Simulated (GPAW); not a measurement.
# X-ray absorption near the P K edge of AsP

AsP in the trigonal space group R3m, a = 3.685 Å and c = 9.979 Å. The absorbing P atom has six As at 2.45 to 3.00 Å as nearest neighbours. GPAW gave the spectrum, with LDA and dipole transitions into the empty bands. One of the 14 atoms of the repeated cell carries a core hole, and the excited electron sits in the lowest empty state. Each line is drawn as a Gaussian of 0.9 eV full width that widens to 3.5 eV at 25 eV.

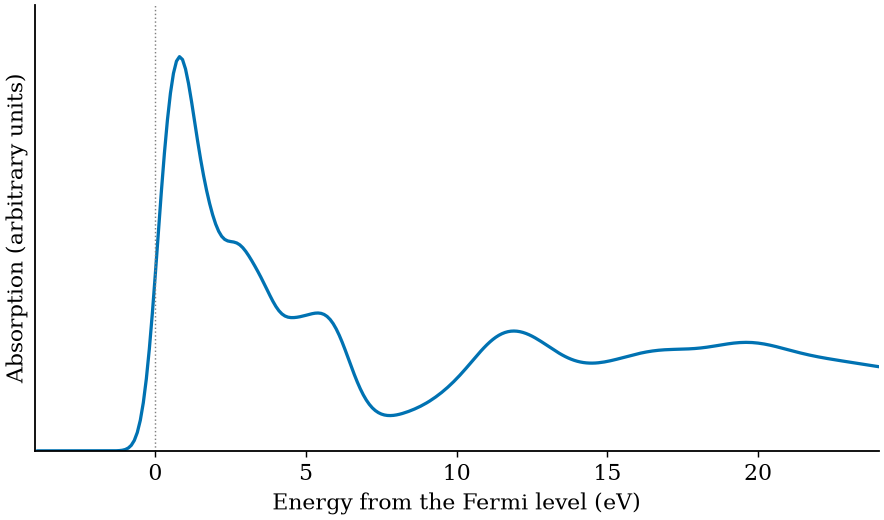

The curve peaks 0.8 eV above the Fermi level; further maxima stand at 5.4 eV, 11.9 eV and 19.6 eV (35 %, 30 % and 28 % of its height). It climbs through half its greatest height at 0.0 eV. The holes repeat every 6.5 Å, close enough that they may still act on each other. The run says nothing on whether this crystal structure is the stable one.

Unless a measurement is named, the values are calculated.

Measured cost of the runs behind these results (GPAW, LDA, AsP, cutoff 430 eV), all on 4 MPI ranks of Arm Neoverse V1, shared host:

| run | atoms | k-mesh | spectrum's k-mesh | empty bands | core hole | wall time |
| --- | --- | --- | --- | --- | --- | --- |
| SCF | 2 | 8×8×8 | – | – | – | 5.5 s |
| core-level spectrum | 14 | 4×4×4 | 5×5×5 | 165 | XCH | 9.6 min |
